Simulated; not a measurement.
## Single-point calculation, with input and output: SbPt

SbPt (4 atoms in the cell), computed with DFT, r2SCAN, plane waves, PAW, no spin polarisation.

The structure derives from an entry of the Crystallography Open Database. The geometry comes from this level: r2SCAN. It belongs to a series of runs on one base structure; here: drawn settings.

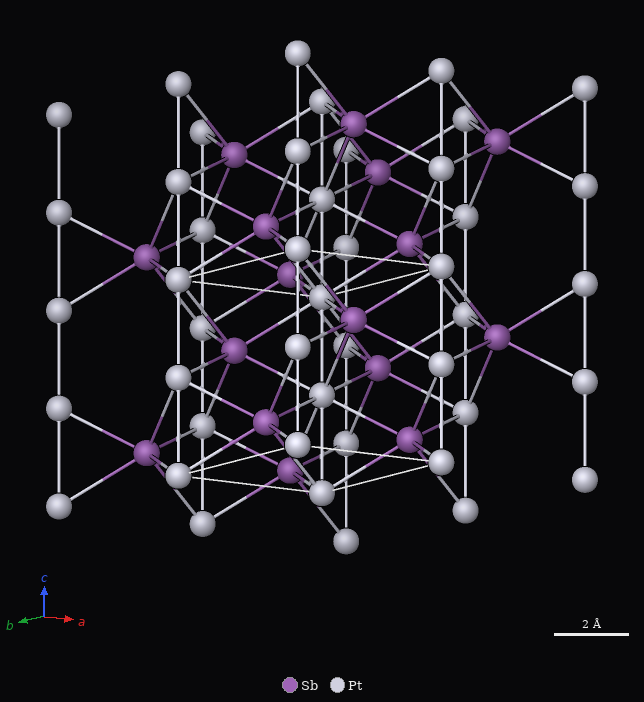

*The input geometry (ball-and-stick view of the cell of the calculation, repeated 2 × 2 × 2, seen at an oblique angle). An atom can appear more than once, as a periodic image.*

Near neighbours in the periodic cell (some may lie outside the picture): Sb has 6 Pt at 2.78 Å; Pt has 2 Pt at 2.79 Å and 6 Sb at 2.78 Å.

The input:
```yaml
crystal:
  lattice:
    - [4.156052594, 0.0, 0.0]
    - [-2.078026297, 3.5992471259, 0.0]
    - [0.0, 0.0, 5.582849134]
  atoms:
    - { symbol: Sb, position: [0.3333333333, 0.6666666667, 0.25] }
    - { symbol: Sb, position: [0.6666666667, 0.3333333333, 0.75] }
    - { symbol: Pt, position: [0.0, 0.0, 0.0] }
    - { symbol: Pt, position: [0.0, 0.0, 0.5] }
kpoints:
  mp_grid: { grid: [6, 6, 4] }
hamiltonian:
  xc: r2scan
scf:
  occupations: { method: fermi_dirac, width: 0.02 }
output:
  optics:
    e_range: [0, 30]
    de: 0.2
    sigma: 0.4
    scissors: 0
    scheme: fermi_dirac
    drude_damping: 0.2
    bands: auto
    kdotp_interpolation: "off"
```

Hardware: 4 threads of Arm Neoverse V1, 24 GiB of memory available, shared host.

Launch command:
```bash
dft run input.yaml --threads 4 --pin off --max-ram 3686MiB --backend cpu --events-out ev --progress --plain --runs-dir out
```

What the program printed:
```
Engine: dft, aarch64-unknown-linux-gnu
Pseudopotentials: kind: paw
Pseudopotential: Sb, paw, valence charge 15, recommended cutoff 500 eV (meta_gga), Sb.paw
Pseudopotential: Pt, paw, valence charge 18, recommended cutoff 500 eV (meta_gga), Pt.paw
Functional definition: r2SCAN
  parameter k0 = 0.174
  parameter k1 = 0.065
  parameter a1 = 4.9479
  exchange = r2scan_x(k0 = k0, k1 = k1, a1 = a1)
  correlation = r2scan_c
Crystal: 4 atoms, lattice volume = 83.512 Å³
Basis set: ecut = 500 eV, 2163 PW (Γ), exchange–correlation on 128×128×180 points (64 copies of the dense FFT grid, shifted against one another)
Bands: 40, of which v1, the nominal top of the filled ones, is band 33 counted from 1 (32 counted from 0)
Symmetry: 24 space group operations
Space group: P63/mmc (ITA 194), of the structure as read, at distance tolerance 4.4e-5 Å
k-points: 21 of 144
Non-local potential: Sb, projectors of the file, l = 0: 2, l = 1: 2, l = 2: 2, l = 3: 2
Non-local potential: Pt, projectors of the file, l = 0: 3, l = 1: 2, l = 2: 2, l = 3: 1
PAW form: soft (Blöchl's): semilocal exchange-correlation on the pseudo side does not see the compensation charge
PAW frozen core: Sb, regenerated for the run's functional (the file was generated under x = pbe(κ = 0.804, μ = 0.2195149727645171), c = pbe(β = 0.06672455060314922))
PAW frozen core: Pt, regenerated for the run's functional (the file was generated under x = pbe(κ = 0.804, μ = 0.2195149727645171), c = pbe(β = 0.06672455060314922))
PAW one-centre angular grid: Sb, 590 points (default); XC on 160 Gauss nodes
PAW one-centre angular grid: Pt, 590 points (default); XC on 160 Gauss nodes
Initial density: superposition of atomic densities (neutral atoms: chi_scale 0, normalization atom), corrected by the library's trained network
Initial wavefunctions: pseudopotential atomic-orbital guess
Functional: x = r2scan, c = r2scan; τ floored in thin density (d = 2e-4 eV/Å³)
SCF iter   1: F=—  HF=-38073.578301 eV  |F-HF|=—  |Δ(HF+E_count)|=         —  Δρ=1.11e-2  dr2=1.54e-1  dr2_τ=4.01e-2  ethr=1.77e-3  ⟨swp⟩=6.7  Hψ=3403  notcnv=0  defer=2
preconditioner: auto → Resta (q_TF=auto, 2.623 Å⁻¹)  ε∞=7.0  [insulator: Δε(μ)=0.108 eV  Ē_g=9.062 eV  σ=0.020 eV  W_gap=0.83  n_scr=22 (ndim 8)  ℏωp=22.3 eV  f_vac=0.016  D(μ)=0.38/eV (n_scr^D=0)  ε∞_Penn≈7.0]
SCF iter   2: F=—  HF=-38073.577526 eV  |F-HF|=—  |Δ(HF+E_count)|=   7.75e-4  Δρ=3.79e-3  dr2=6.64e-3  dr2_τ=5.78e-3  ethr=2.34e-4  ⟨swp⟩=2.0  Hψ=1291  notcnv=0  defer=45
preconditioner: auto → LDOS  [insulator: Δε(μ)=0.287 eV  Ē_g=8.997 eV  σ=0.020 eV  W_gap=0.84  n_scr=22 (ndim 8)  ℏωp=22.3 eV  f_vac=0.016  D(μ)=1.18/eV (n_scr^D=2)  ε∞_Penn≈7.1  β→1.0]
SCF iter   3: F=—  HF=-38073.580103 eV  |F-HF|=—  |Δ(HF+E_count)|=   2.58e-3  Δρ=8.10e-4  dr2=4.07e-4  dr2_τ=4.48e-5  ethr=1.01e-5  ⟨swp⟩=2.3  Hψ=1308  notcnv=0  defer=45
SCF iter   4: F=—  HF=-38073.580260 eV  |F-HF|=—  |Δ(HF+E_count)|=   1.57e-4  Δρ=2.28e-4  dr2=5.30e-5  dr2_τ=4.21e-6  ethr=6.17e-7  ⟨swp⟩=3.0  Hψ=1474  notcnv=0  defer=45
SCF iter   5: F=—  HF=-38073.580271 eV  |F-HF|=—  |Δ(HF+E_count)|=   1.06e-5  Δρ=6.55e-5  dr2=4.10e-6  dr2_τ=1.91e-7  ethr=8.03e-8  ⟨swp⟩=2.3  Hψ=1306  notcnv=0  defer=45
SCF iter   6: F=—  HF=-38073.580268 eV  |F-HF|=—  |Δ(HF+E_count)|=   3.01e-6  Δρ=7.72e-6  dr2=3.12e-8  dr2_τ=1.82e-9  ethr=6.22e-9  ⟨swp⟩=2.0  Hψ=1039  notcnv=0  defer=45
SCF iter   7: F=—  HF=-38073.580268 eV  |F-HF|=—  |Δ(HF+E_count)|=   3.04e-8  Δρ=1.06e-6  dr2=6.75e-10  dr2_τ=1.55e-10  ethr=4.72e-11  ⟨swp⟩=3.0  Hψ=1464  notcnv=0  defer=45
SCF iter   8: F=—  HF=-38073.580268 eV  |F-HF|=—  |Δ(HF+E_count)|=  4.22e-10  Δρ=2.63e-7  dr2=5.55e-11  dr2_τ=3.75e-12  ethr=1.02e-12  ⟨swp⟩=2.0  Hψ=1108  notcnv=0  defer=45
SCF iter   9: F=-38073.580268 eV  HF=-38073.580268 eV  |F-HF|=7.28e-12  |Δ(HF+E_count)|=  7.28e-12  Δρ=3.77e-8  dr2=9.48e-13  dr2_τ=1.79e-13  ethr=1.00e-12  ⟨swp⟩=7.8  Hψ=2497  notcnv=0
SCF 1 converged in 9 iterations: F = -38073.580268 eV  dr2 = 9.48e-13
  greatest PAW one-centre occupation: 1.000 electrons in one spin orbital (limit 2), on the Pt atom at site 3 (counted from 0), in its partial waves of l = 0
NSCF: frozen V_eff on 21 k-points
SCF converged after 9 iterations
Free energy (F): -38073.580268 eV
Harris-Foulkes:  -38073.580268 eV  (|F-HF|=7.28e-12)
Internal energy: -38073.578729 eV  (E = F + TS)
E sigma→0 (E₀):  -38073.579498 eV
Entropy (-TS):   -0.001539 eV (-0.385 meV/atom)
Fermi energy:    16.019744 eV
--- Per-component energies (eV) ---
  E_band       = -753.242236
  E_kinetic    = 1693.315993
  E_local      = -6799.263026  (includes V_loc(G=0)·N_el)
  E_nonlocal   = 1132.833703
  E_hartree    = 2831.443093
  E_xc         = -756.752963
  E_vxc        = -884.275888  (∫ρ·V_xc dr)
  E_paw        = -28167.975218  (= ΣΔE_a)
  E_vpaw       = -1616.431058  (= ΣTr[D̂ρ^β])
  E_aug_tail   = 0.000306  (compensation charges beyond the density's cutoff)
  E_vtau       = 57.691494  (kinetic-family band-sum trace: ∫τ·v_τ [+ j·A + Jᵃ·Aᵃ] dr)
  E_ewald      = -8007.729702
  E_core_change = 0.549085  (= ΣΔE_core)
  E_smearing   = -0.001539  (= −TS)
  E_closure    = 0.000000  (closes the sum)
  Σ components = -38073.580268   (vs F -38073.580268, Δ=0.00e0)
--- Band table (eV; the first three rows and the last of 21) ---
  k-point 0: bands = ["-84.8148", "-84.8030", "-38.6327", "-38.4547", "-38.4547", "-38.4298", "-38.4298", "-38.3768", "-14.3739", "-14.3739", "-14.3699", "-14.3699", "-14.3640", "-14.3640", "-14.3454", "-14.3421", "-14.3387", "-14.3387", "2.8151", "6.7425", "8.8092", "9.9327", "9.9327", "10.1904", "11.5053", "11.5053", "12.3040", "12.3040", "13.6944", "13.6944", "15.9410", "15.9410", "16.5940", "18.3395", "18.8597", "19.7413", "19.7413", "19.9812", "21.6938", "21.6938"]
  k-point 1: bands = ["-84.8130", "-84.8047", "-38.5957", "-38.4510", "-38.4510", "-38.4334", "-38.4334", "-38.4147", "-14.3723", "-14.3723", "-14.3700", "-14.3700", "-14.3614", "-14.3614", "-14.3448", "-14.3429", "-14.3429", "-14.3425", "3.1439", "5.5346", "10.1957", "10.1957", "10.2156", "10.6084", "11.7119", "11.7119", "11.8473", "11.8473", "13.0765", "13.0765", "15.4191", "16.6794", "16.9084", "16.9084", "19.4316", "19.4316", "19.8751", "21.0925", "21.9113", "21.9113"]
  k-point 2: bands = ["-84.8089", "-84.8089", "-38.5057", "-38.5057", "-38.4422", "-38.4422", "-38.4422", "-38.4422", "-14.3706", "-14.3706", "-14.3706", "-14.3706", "-14.3527", "-14.3527", "-14.3527", "-14.3527", "-14.3436", "-14.3436", "4.0923", "4.0923", "10.9233", "10.9233", "10.9233", "10.9233", "11.3214", "11.3214", "12.2794", "12.2794", "12.2794", "12.2794", "14.8261", "14.8261", "18.4094", "18.4094", "18.4094", "18.4094", "21.5835", "21.5835", "22.4095", "22.4095"]
  k-point 20: bands = ["-84.8089", "-84.8089", "-38.5054", "-38.5054", "-38.4442", "-38.4442", "-38.4437", "-38.4437", "-14.3629", "-14.3629", "-14.3625", "-14.3625", "-14.3625", "-14.3625", "-14.3581", "-14.3581", "-14.3332", "-14.3332", "5.5908", "5.5908", "9.9979", "9.9979", "10.0256", "10.0256", "11.2701", "11.2701", "12.3182", "12.3182", "12.4440", "12.4440", "13.8155", "13.8155", "14.1640", "14.1640", "20.2824", "20.2824", "21.8545", "21.8545", "22.5334", "22.5334"]
```

Summary:

- outcome: converged
- space group (tolerance 0.01 Å): P6₃/mmc (194)
- electrons treated: 66
- free energy: −38073.5803 eV
- Fermi energy: 16.020 eV
- band gap: none (metallic)
- wall time: 17 s (CPU time 64 s)
- peak memory: 0.8 GiB

Notes:

Settings chosen away from the usual ones: drawn settings. The program warns: the optical spectrum is taken on partly filled bands. Spin–orbit coupling is left out, which matters for Pt.
